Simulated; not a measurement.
## RaF2: band edges against volume

How does the volume move the gap of RaF2?

Main program and level: unnamed code; DFT PBEsol, scalar-relativistic, plane waves, PAW.

The database entry behind the starting cell is an old determination (1936), so it need not match the best structure at ambient conditions.

**1. The starting structure**

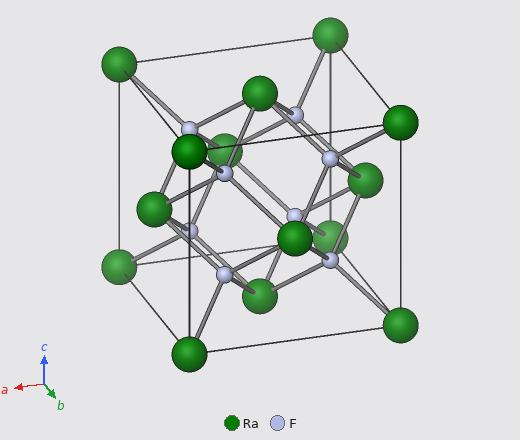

Start, viewed from a free direction; radium dark green, fluorine light blue. This picture shows the conventional cell, with its axes. Some periodic images of atoms are drawn too.

**2. Run at the given cell**

The cell keeps its given size, so that the results do not carry the functional's error in volume. Symmetry or small forces leave the ions in place.

Contents of input.yaml:

```yaml
crystal:
  lattice:
    - [0.0, 3.184, 3.184]
    - [3.184, 0.0, 3.184]
    - [3.184, 3.184, 0.0]
  atoms:
    - { symbol: Ra, position: [0.0, 0.0, 0.0] }
    - { symbol: F, position: [0.25, 0.25, 0.25] }
    - { symbol: F, position: [0.75, 0.75, 0.75] }
kpoints:
  mp_grid: { grid: [6, 6, 6] }
hamiltonian:
  xc: pbesol
scf:
  occupations: { method: gaussian, width: 0.02 }
output:
  forces: true
  stress: true
  eigenvalues: true
  populations: true
  write_density: true
  write_potential: true
  elf: true
  volumetric_format: npy
```

Started as:

```
$ dft run input.yaml --threads 4 --pin off --max-ram 9216MiB --backend cpu --events-out ev --progress --plain --runs-dir out
```

Numbers of over 12 decimals in the logs are rounded to 6 here.

The log of the run:

```text
Engine: dft, aarch64-unknown-linux-gnu
Pseudopotentials: kind: paw
Pseudopotential: Ra, paw, valence charge 20, recommended cutoff 540 eV (normal), Ra.paw
Pseudopotential: F, paw, valence charge 7, recommended cutoff 420 eV (normal), F.paw
Functional definition: PBEsol
  exchange = pbesol_x
  correlation = pbesol_c
Crystal: 3 atoms, lattice volume = 64.558 Å³
Basis set: ecut = 540 eV, 1837 PW (Γ), exchange–correlation on 80×80×80 points (8 copies of the dense FFT grid, shifted against one another)
Bands: 21, of which v1, the nominal top of the filled ones, is band 17 counted from 1 (16 counted from 0)
Symmetry: 48 space group operations
Space group: Fm-3m (ITA 225), of the structure as read, at distance tolerance 4.0e-5 Å
k-points: 16 of 216
Non-local potential: Ra, projectors of the file, l = 0: 3, l = 1: 3, l = 2: 3, l = 3: 3
Non-local potential: F, projectors of the file, l = 0: 2, l = 1: 2, l = 2: 1
PAW form: soft (Blöchl's): semilocal exchange-correlation on the pseudo side does not see the compensation charge
PAW frozen core: Ra, regenerated for the run's functional, and the local potential with it (the file was generated under x = pbe(κ = 0.804, μ = 0.219515), c = pbe(β = 0.066725))
PAW frozen core: F, regenerated for the run's functional, and the local potential with it (the file was generated under x = pbe(κ = 0.804, μ = 0.219515), c = pbe(β = 0.066725))
PAW one-centre angular grid: Ra, 590 points (default); XC on 64 Gauss nodes
PAW one-centre angular grid: F, 110 points (default); XC on 64 Gauss nodes
Initial density: superposition of atomic densities (chi_scale 0.1, normalization cell, long waves kept (reshape's long-wave potential 0.00 eV rms))
Initial wavefunctions: pseudopotential atomic-orbital guess
Functional: x = pbesol(κ = 0.804, μ = 0.123457), c = pbesol(β = 0.046)
SCF iter   1: F=—  HF=-16800.466238 eV  |F-HF|=—  |Δ(HF+E_count)|=         —  Δρ=2.34e-1  dr2=3.31e1  ethr=3.10e-3  ⟨swp⟩=10.1  Hψ=2319  notcnv=0
preconditioner: auto → none  [insulator: Δε(μ)=2.296 eV  Ē_g=12.792 eV  σ=0.020 eV  W_gap=1.00  n_scr=14 (ndim 8)  ℏωp=21.7 eV  f_vac=0.027  D(μ)=0.00/eV (n_scr^D=0)  ε∞_Penn≈3.9]
SCF iter   2: F=—  HF=-16797.098526 eV  |F-HF|=—  |Δ(HF+E_count)|=    3.37e0  Δρ=1.97e-1  dr2=1.60e1  ethr=3.10e-3  ⟨swp⟩=6.1  Hψ=1148  notcnv=0  defer=1
SCF iter   3: F=—  HF=-16792.114788 eV  |F-HF|=—  |Δ(HF+E_count)|=    4.98e0  Δρ=3.14e-2  dr2=5.73e-1  ethr=3.10e-3  ⟨swp⟩=4.6  Hψ=907  notcnv=0
SCF iter   4: F=—  HF=-16792.065728 eV  |F-HF|=—  |Δ(HF+E_count)|=   4.91e-2  Δρ=1.65e-2  dr2=1.23e-1  ethr=1.69e-3  ⟨swp⟩=2.8  Hψ=721  notcnv=0
SCF iter   5: F=—  HF=-16792.040330 eV  |F-HF|=—  |Δ(HF+E_count)|=   2.54e-2  Δρ=1.41e-3  dr2=1.21e-3  ethr=3.62e-4  ⟨swp⟩=3.1  Hψ=645  notcnv=0
SCF iter   6: F=—  HF=-16792.041498 eV  |F-HF|=—  |Δ(HF+E_count)|=   1.17e-3  Δρ=3.11e-4  dr2=4.54e-5  ethr=3.56e-6  ⟨swp⟩=3.2  Hψ=638  notcnv=0
SCF iter   7: F=—  HF=-16792.041593 eV  |F-HF|=—  |Δ(HF+E_count)|=   9.53e-5  Δρ=5.88e-5  dr2=2.50e-6  ethr=1.34e-7  ⟨swp⟩=2.0  Hψ=508  notcnv=0
SCF iter   8: F=—  HF=-16792.041594 eV  |F-HF|=—  |Δ(HF+E_count)|=   5.21e-7  Δρ=2.69e-5  dr2=4.86e-7  ethr=7.34e-9  ⟨swp⟩=2.2  Hψ=454  notcnv=0
SCF iter   9: F=-16792.041594 eV  HF=-16792.041594 eV  |F-HF|=6.86e-9  |Δ(HF+E_count)|=   8.52e-8  Δρ=3.39e-6  dr2=9.52e-9  ethr=2.94e-10  ⟨swp⟩=12.9  Hψ=2957  notcnv=0
SCF 1 converged in 9 iterations: F = -16792.041594 eV  dr2 = 9.52e-9
  greatest PAW one-centre occupation: 0.994 electrons in one spin orbital (limit 2), on the Ra atom at site 0 (counted from 0), in its partial waves of l = 2
SCF converged after 9 iterations
Free energy (F): -16792.041594 eV
Harris-Foulkes:  -16792.041594 eV  (|F-HF|=6.86e-9)
Internal energy: -16792.041594 eV  (E = F + TS)
E sigma→0 (E₀):  -16792.041594 eV
Fermi energy:    7.622464 eV
--- Per-component energies (eV) ---
  E_band       = -599.301497
  E_kinetic    = 738.707406
  E_local      = -4094.707148  (includes V_loc(G=0)·N_el)
  E_nonlocal   = 636.222225
  E_hartree    = 1537.418999
  E_xc         = -752.977141
  E_vxc        = -400.772423  (∫ρ·V_xc dr)
  E_paw        = -11647.007329  (= ΣΔE_a)
  E_vpaw       = -553.587776  (= ΣTr[D̂ρ^β])
  E_aug_tail   = 0.001364  (compensation charges beyond the density's cutoff)
  E_ewald      = -3210.003068
  E_core_change = 0.303100  (= ΣΔE_core)
  E_smearing   = -0.000000  (= −TS)
  E_closure    = -0.000000  (closes the sum)
  Σ components = -16792.041594   (vs F -16792.041594, Δ=0.00e0)
--- Forces (eV/Å), atoms counted from 1 ---
  atom   1  Ra    -0.00000000     0.00000000     0.00000000
  atom   2  F      0.00000000    -0.00000000     0.00000000
  atom   3  F     -0.00000000    -0.00000000     0.00000000
  max |Σ_I F_I| component: 1.16e-17 eV/Å
--- Stress (GPa, compression-positive) ---
       -0.961551      -0.000000       0.000000
        0.000000      -0.961551      -0.000000
       -0.000000      -0.000000      -0.961551
  P = ⅓ Tr σ = -0.9616 GPa (-9.616 kbar)
--- Band table (eV; the first three rows and the last of 16) ---
  k-point 0: bands = [... 13 lower, 3.1844, 4.4929, 4.4929, 4.4929, 10.6068, 14.3775, 14.3775, 16.4906]
  k-point 1: bands = [... 13 lower, 3.4772, 4.2961, 4.4854, 4.4854, 11.2816, 14.2843, 14.2843, 16.0759]
  k-point 2: bands = [... 13 lower, 3.9366, 4.1173, 4.5018, 4.5018, 12.5993, 14.1957, 14.1957, 14.9489]
  k-point 15: bands = [... 13 lower, 4.2837, 4.3144, 4.3769, 4.4454, 12.0357, 14.3666, 15.1077, 15.6390]
--- Löwdin populations: 3 sites ---
  site symbol       q [e]
     0     Ra     18.2139
     1      F      7.7825
     2      F      7.7825
  spilling = 0.006500 (of n_electrons = 34.000000)
```

It took 1 s on 4 threads of Arm Neoverse V2, shared host; peak memory 0.43 GiB.

Numbers from this step:

```
free energy                         : -16792.0416 eV
pressure                            : -0.9616 GPa
energy per atom                     : -5597.3472 eV
volume per atom                     : 21.52 Å³/atom
VBM k                               : 0.1667, 0.3333, -0.5
CBM k                               : 0, 0, 0
gap on the ground-state mesh        : 5.969 eV
direct gap on the ground-state mesh : 6.114 eV
```

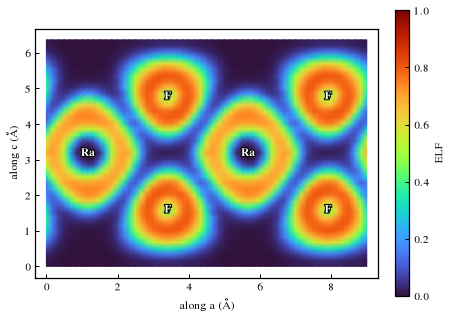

ELF in the ac plane of a cell with a along [110], b along [-110] and c along [001] of the cube at fractional y = 0.000, with atoms of Ra and F within 0.2 Å of it. It is the smooth field of the valence electrons, not physical close to the nuclei. The map starts off the cell's origin, so that atoms lie inside it.

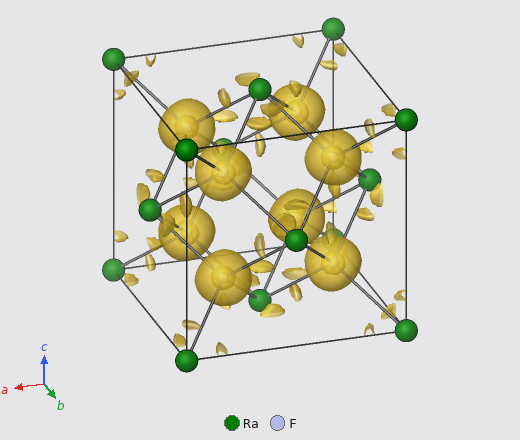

Surface of ELF = 0.73.

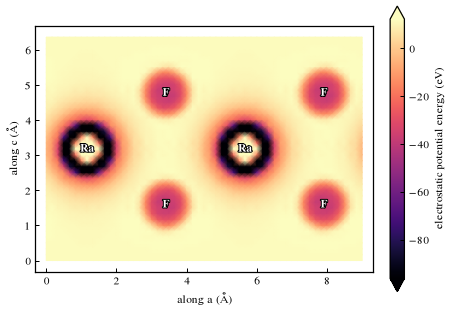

Electrostatic potential energy in the ac plane of a cell with a along [110], b along [-110] and c along [001] of the cube at fractional y = 0.000, with atoms of Ra and F within 0.2 Å of it. With pseudopotentials it is smooth inside the atoms' cores, unlike the true potential. The map starts off the cell's origin, so that atoms lie inside it.

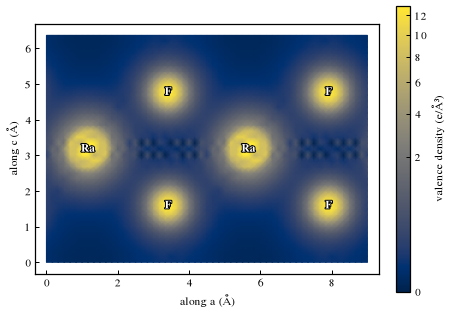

Valence density in the ac plane of a cell with a along [110], b along [-110] and c along [001] of the cube at fractional y = 0.000, with atoms of Ra and F within 0.2 Å of it. It is the smooth field of the valence electrons, not physical close to the nuclei. The map starts off the cell's origin, so that atoms lie inside it. The colour scale is stretched toward low values.

The run ends at a pressure of -0.96 GPa.

**3. Effective masses**

The curvature is taken from levels at small steps around each extremum, in 13 directions and at two step lengths.

input.yaml, the sections that differ from step 2:

```yaml
scf:
  occupations: { method: gaussian, width: 0.01 }
  n_extra_bands: 9
output:
  eigenvalues: true
  eigenstates:
    kpoints:
      - [0.0, 0.0, 0.0]
      - [0.0, 0.004053995, 0.004053995]
      - [0.004053995, 0.0, 0.004053995]
      - [0.004053995, 0.004053995, 0.0]
      - [0.002866607, 0.002866607, 0.005733214]
      - [-0.002866607, 0.002866607, 0.0]
      - [0.002866607, 0.005733214, 0.002866607]
      - [-0.002866607, 0.0, 0.002866607]
      [... 98 more points cut here ...]
checkpoint:
  read: start.run
  write: ck
  compress: false
  write_wavefunctions: false
  write_every: 100000
# crystal, kpoints, hamiltonian: as in step 2
```

The log of the run:

```text
Warning: checkpoint.read: basis.xc_grid differs: saved 2, current 1 (points along each axis for each point of the dense box; where the key is left out runs that use forces, runs that use the stress, dielectric runs by a finite field, finite-displacement phonons, runs of phonons.displacement_patterns under a GGA or a meta-GGA, phonons by method: dfpt, dielectric runs by the response, runs on support functions, runs on [...]
[...]
Crystal: 3 atoms, lattice volume = 64.558 Å³
Basis set: ecut = 540 eV, 1837 PW (Γ)
Bands: 26, of which v1, the nominal top of the filled ones, is band 17 counted from 1 (16 counted from 0)
Symmetry: 48 space group operations
[...]
k-points: 16 of 216
[...]
iter 1 solved again at ethr=7.10e-7 eV; its pass at ethr=3.10e-3 eV (dr2=2.41e-4 eV) is discarded
SCF iter   1: F=—  HF=-16792.041656 eV  |F-HF|=—  |Δ(HF+E_count)|=         —  Δρ=2.97e-6  dr2=7.20e-9  ethr=7.10e-7  ⟨swp⟩=3.7  Hψ=3622  notcnv=0
eigensolver tolerance schedule: the retry pair's looser diagonalisation over-reported the residual by 33537.18 of it (diagonalisation noise at an unbounded share of the residual, at the tolerance the schedule requests for it); recorded, not acted on — ethr = c·dr2/N_el stays at c = 1.0e-1
[...]
SCF iter   2: F=—  HF=-16792.041653 eV  |F-HF|=—  |Δ(HF+E_count)|=   2.16e-6  Δρ=2.34e-6  dr2=1.30e-9  ethr=2.12e-11  ⟨swp⟩=6.2  Hψ=1758  notcnv=0
SCF iter   3: F=-16792.041653 eV  HF=-16792.041653 eV  |F-HF|=2.91e-11  |Δ(HF+E_count)|=  2.18e-10  Δρ=6.03e-7  dr2=2.77e-10  ethr=3.82e-12  ⟨swp⟩=1.0  Hψ=1072  notcnv=0
SCF 1 converged in 3 iterations: F = -16792.041653 eV  dr2 = 2.77e-10
[...]
NSCF: frozen V_eff on 106 k-points
SCF converged after 3 iterations
Free energy (F): -16792.041653 eV
[...]
Internal energy: -16792.041653 eV  (E = F + TS)
E sigma→0 (E₀):  -16792.041653 eV
Fermi energy:    7.622459 eV
[...]
--- Band table (eV; the first three rows and the last of 16) ---
  k-point 0: bands = [... 13 lower, 3.1845, 4.4930, 4.4930, 4.4930, 10.6069, 14.3775, 14.3775, 16.4907, ... 5 higher]
  k-point 1: bands = [... 13 lower, 3.4773, 4.2962, 4.4855, 4.4855, 11.2816, 14.2844, 14.2844, 16.0760, ... 5 higher]
  k-point 2: bands = [... 13 lower, 3.9367, 4.1174, 4.5019, 4.5019, 12.5994, 14.1958, 14.1958, 14.9489, ... 5 higher]
  k-point 15: bands = [... 13 lower, 4.2838, 4.3145, 4.3770, 4.4455, 12.0357, 14.3666, 15.1077, 15.6390, ... 5 higher]
```

Run time: 2.4 s. Hardware: 4 threads; peak memory 0.45 GiB; 8.8 s of CPU time.

This step gave:

```yaml
free_energy: -16792.0417 eV
gap: 5.941 eV
least_direct_gap_at_the_extrema: 6.114 eV
```

Principal masses from central differences at 0.008 and 0.03 1/Å; none where several bands meet, where no mass tensor could be fitted or where the gap at the point is too small for a parabola. Band extrema:

```
      band     point  k1      k2       k3  valleys in the zone  degeneracy  E - E_VBM (eV)  direct gap there (eV)  m1 (m_e)  m2 (m_e)  m3 (m_e)  DOS mass of one valley (m_e)  conductivity mass (m_e)  non-parabolicity (1/eV)
conduction         Γ   0       0        0                    1           1           5.941                  6.114     0.412     0.412     0.412                         0.412                    0.412                        -
   valence  Γ-K 0.65   0  0.2441  -0.2441                   12           1               0                  8.042      2.44      3.02      7.57                          3.82                     3.43                        -
```

Cartesian directions of the cell. Directional masses, by row:

```
      band     point  branch from the edge  offset from the edge (eV)  m along 100 (m_e)  m along 010 (m_e)  m along 001 (m_e)  m along 110 (m_e)  m along 101 (m_e)  m along 011 (m_e)  m along 111 (m_e)
conduction         Γ                     1                          0              0.412              0.412              0.412              0.412              0.412              0.412              0.412
   valence  Γ-K 0.65                     1                          0               3.02               3.69               3.69               3.32               3.32               7.58               5.04
```

Band alignment, in eV, zero at the valence-band maximum:

```
                  energy (eV)
    conduction Γ         5.94
valence Γ-K 0.65         0.00
```

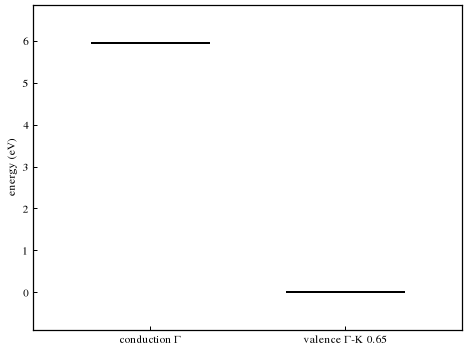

Band alignment.

The refined gap is 5.941 eV, 28 meV under the value on the ground-state mesh, which misses an extremum. Spin–orbit coupling is left out, and with these heavy atoms it can move the edges and change the masses.

**4. Another volume, V/V0 1.05**

The next volume of the series.

The cell differs from the one that the last finished run ended in (a 4.503 → 4.577 Å, b 4.503 → 4.577 Å, c 4.503 → 4.577 Å).

Contents of input.yaml:

```yaml
crystal:
  lattice:
    - [0.0, 3.2362060001, 3.2362060001]
    - [3.2362060001, 0.0, 3.2362060001]
    - [3.2362060001, 3.2362060001, 0.0]
  atoms:
    - { symbol: Ra, position: [0.0, 0.0, 0.0] }
    - { symbol: F, position: [0.25, 0.25, 0.25] }
    - { symbol: F, position: [0.75, 0.75, 0.75] }
kpoints:
  mp_grid: { grid: [6, 6, 6] }
hamiltonian:
  xc: pbesol
scf:
  occupations: { method: gaussian, width: 0.02 }
output:
  forces: true
  stress: true
  eigenvalues: true
```

The log of the run:

```text
[...]
Crystal: 3 atoms, lattice volume = 67.786 Å³
Basis set: ecut = 540 eV, 1917 PW (Γ), exchange–correlation on 80×80×80 points (8 copies of the dense FFT grid, shifted against one another)
Bands: 21, of which v1, the nominal top of the filled ones, is band 17 counted from 1 (16 counted from 0)
Symmetry: 48 space group operations
[...]
k-points: 16 of 216
[...]
SCF iter   1: F=—  HF=-16800.617666 eV  |F-HF|=—  |Δ(HF+E_count)|=         —  Δρ=2.34e-1  dr2=3.49e1  ethr=3.10e-3  ⟨swp⟩=9.9  Hψ=2303  notcnv=0
[...]
SCF iter   9: F=-16791.998595 eV  HF=-16791.998595 eV  |F-HF|=1.02e-8  |Δ(HF+E_count)|=   5.90e-8  Δρ=4.13e-6  dr2=1.37e-8  ethr=2.94e-10  ⟨swp⟩=4.0  Hψ=1542  notcnv=0
SCF 1 converged in 9 iterations: F = -16791.998595 eV  dr2 = 1.37e-8
[...]
SCF converged after 9 iterations
Free energy (F): -16791.998595 eV
[...]
Internal energy: -16791.998595 eV  (E = F + TS)
E sigma→0 (E₀):  -16791.998595 eV
Fermi energy:    7.020812 eV
[...]
--- Stress (GPa, compression-positive) ---
       -3.195857      -0.000000      -0.000000
        0.000000      -3.195857      -0.000000
        0.000000       0.000000      -3.195857
  P = ⅓ Tr σ = -3.1959 GPa (-31.959 kbar)
--- Band table (eV; the first three rows and the last of 16) ---
  k-point 0: bands = [... 13 lower, 2.8216, 4.0159, 4.0159, 4.0159, 9.9245, 13.6835, 13.6835, 15.6010]
  k-point 1: bands = [... 13 lower, 3.0780, 3.8304, 4.0026, 4.0026, 10.5694, 13.5935, 13.5935, 15.2138]
  k-point 2: bands = [... 13 lower, 3.5046, 3.6319, 3.9997, 3.9997, 11.8568, 13.5006, 13.5006, 14.1983]
  k-point 15: bands = [... 13 lower, 3.8152, 3.8289, 3.8727, 3.9162, 11.4609, 13.5905, 14.3628, 14.7930]
```

Elapsed: 0.9 s, on 4 threads; peak memory 0.45 GiB; 3 s of CPU time.

This step gave:

```yaml
free_energy: -16791.9986 eV
pressure: -3.196 GPa
energy_per_atom: -5597.3329 eV
volume_per_atom: 22.60 Å³/atom
gap_on_the_ground_state_mesh: 5.808 eV
direct_gap_on_the_ground_state_mesh: 5.909 eV
```

At this level the gap is 5.81 eV on the k-mesh of the self-consistent run, which can miss the band edges.

**5. Band mesh and path, V/V0 1.05**

Transport needs the bands over the whole zone. They are solved at fixed density on 12×12×12 points, with empty bands.

input.yaml, the sections that differ from step 4:

```yaml
kpoints:
  mp_grid: { grid: [6, 6, 6] }
  band_path:
    path:
      - [[0.0, 0.0, 0.0], [0.5, 0.0, 0.5], [0.625, 0.25, 0.625]]
      - [[0.375, 0.375, 0.75], [0.0, 0.0, 0.0], [0.5, 0.5, 0.5], [0.5, 0.25, 0.75], [0.5, 0.0, 0.5]]
    npoints: 8
scf:
  occupations: { method: gaussian, width: 0.01 }
  n_extra_bands: 9
output:
  eigenvalues: true
  boltztrap: { nscf_kmesh: [12, 12, 12] }
checkpoint:
  read: start.run
  write: ck
  compress: false
  write_wavefunctions: false
  write_every: 100000
# crystal, hamiltonian: as in step 4
```

The log of the run:

```text
[...]
Crystal: 3 atoms, lattice volume = 67.786 Å³
Basis set: ecut = 540 eV, 1917 PW (Γ)
Bands: 26, of which v1, the nominal top of the filled ones, is band 17 counted from 1 (16 counted from 0)
Symmetry: 48 space group operations
[...]
k-points: 16 of 216
[...]
SCF iter   3: F=-16791.998664 eV  HF=-16791.998664 eV  |F-HF|=6.18e-11  |Δ(HF+E_count)|=  3.89e-10  Δρ=7.42e-7  dr2=3.77e-10  ethr=5.74e-12  ⟨swp⟩=1.0  Hψ=1072  notcnv=0
SCF 1 converged in 3 iterations: F = -16791.998664 eV  dr2 = 3.77e-10
[...]
SCF converged after 3 iterations
Free energy (F): -16791.998664 eV
[...]
Internal energy: -16791.998664 eV  (E = F + TS)
E sigma→0 (E₀):  -16791.998664 eV
Fermi energy:    7.020805 eV
[...]
--- Band table (eV; the first three rows and the last of 16) ---
  k-point 0: bands = [... 13 lower, 2.8217, 4.0160, 4.0160, 4.0160, 9.9246, 13.6835, 13.6835, 15.6010, ... 5 higher]
  k-point 1: bands = [... 13 lower, 3.0781, 3.8305, 4.0027, 4.0027, 10.5694, 13.5935, 13.5935, 15.2139, ... 5 higher]
  k-point 2: bands = [... 13 lower, 3.5048, 3.6321, 3.9998, 3.9998, 11.8569, 13.5006, 13.5006, 14.1984, ... 5 higher]
  k-point 15: bands = [... 13 lower, 3.8153, 3.8290, 3.8728, 3.9163, 11.4610, 13.5905, 14.3629, 14.7930, ... 5 higher]
```

Run time: 2.5 s. Hardware: 4 threads; peak memory 0.43 GiB.

Numbers from this step:

| Quantity | Value |
| --- | --- |
| free energy | -16791.9987 eV |

The electronic bands at the labelled points (eV, zero at the Fermi level of the run; v1 is the highest filled band, c1 the lowest empty one):

```
    point     v4     v3     v2     v1    c1    c2    c3    c4
        Γ  -4.20  -3.00  -3.00  -3.00  2.90  6.66  6.66  8.58
        X  -3.25  -3.12  -3.05  -3.05  4.26  6.15  8.42  9.47
        U  -3.25  -3.17  -3.09  -3.06  4.52  6.48  7.28  7.92
jump to K  -3.25  -3.17  -3.09  -3.06  4.52  6.48  7.28  7.92
        Γ  -4.20  -3.00  -3.00  -3.00  2.90  6.66  6.66  8.58
        L  -3.60  -3.16  -3.01  -3.01  5.73  6.21  6.46  6.46
        W  -3.21  -3.16  -3.16  -3.16  4.51  7.08  7.08  7.08
        X  -3.25  -3.12  -3.05  -3.05  4.26  6.15  8.42  9.47
```

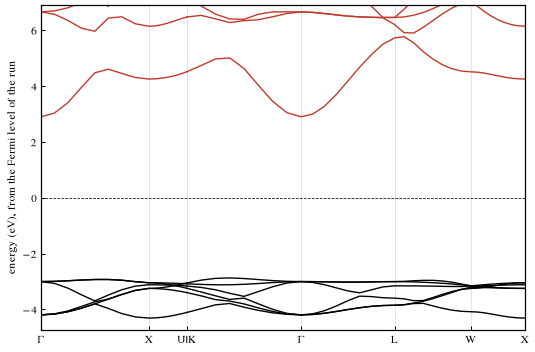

Electronic bands along the path; lines of filled and empty bands in two colours.

The path shows an indirect gap of 5.78 eV (valence top between K and Γ, conduction bottom at Γ). The least direct gap is 5.91 eV.

[end of part 1 of 3]

[Launcher and loader lines and one remark on files are left out of these logs.]

[Logs are printed without paths, hosts, clocks, repeated set-up lines and the standing remarks that a program may print on its own settings, such as how far it seeks lower states.]

[Hosts, paths, dates, database ids (printed as entryN), source tags and the programs' standing remarks are cut or masked in the printed files.]
